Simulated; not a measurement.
# Neighbours in TiB₂, shell by shell

TiB₂, hexagonal, space group P6/mmm (No. 191), with a = 3.025 Å and c = 3.224 Å. The picture shows the structure after relaxing cell and atoms with r²SCAN.

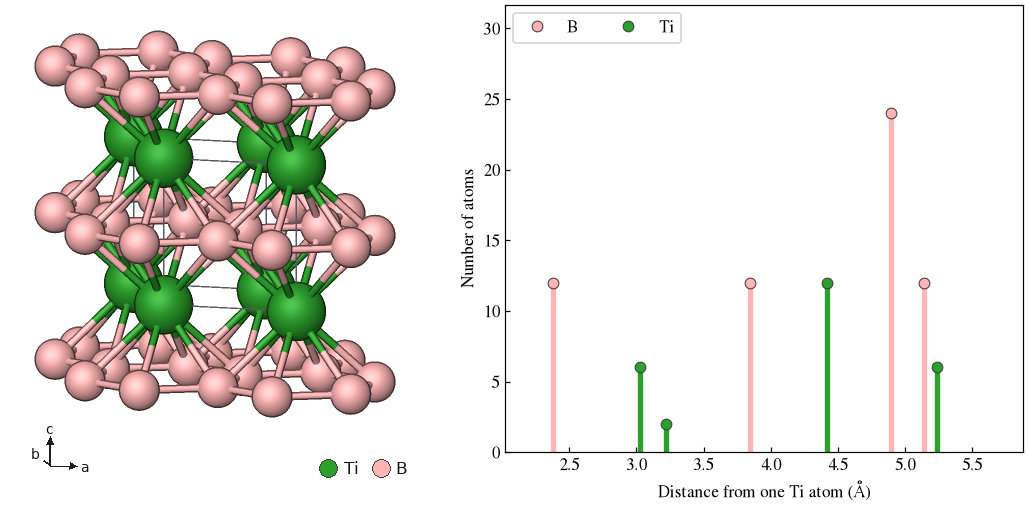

Counting outward from one Ti, the atoms come in shells: 12 B at 2.38 Å, 6 Ti at 3.03 Å, 2 Ti at 3.22 Å and 12 B at 3.85 Å. These are the distances at which a pair distribution function of the crystal peaks. The nearest other Ti atoms lie 3.03 Å away, 1.27 times as far as the first shell.

| distance (Å) | element | atoms |
| --- | --- | --- |
| 2.377 | B | 12 |
| 3.025 | Ti | 6 |
| 3.224 | Ti | 2 |
| 3.847 | B | 12 |
| 4.421 | Ti | 12 |
| 4.894 | B | 24 |
| 5.141 | B | 12 |
| 5.240 | Ti | 6 |

Run time: 6.5 s on 4 threads of Arm Neoverse V1, shared host (cell relaxation, r2SCAN, TiB2, 3 atoms, k-mesh 15×15×12, cutoff 500 eV).
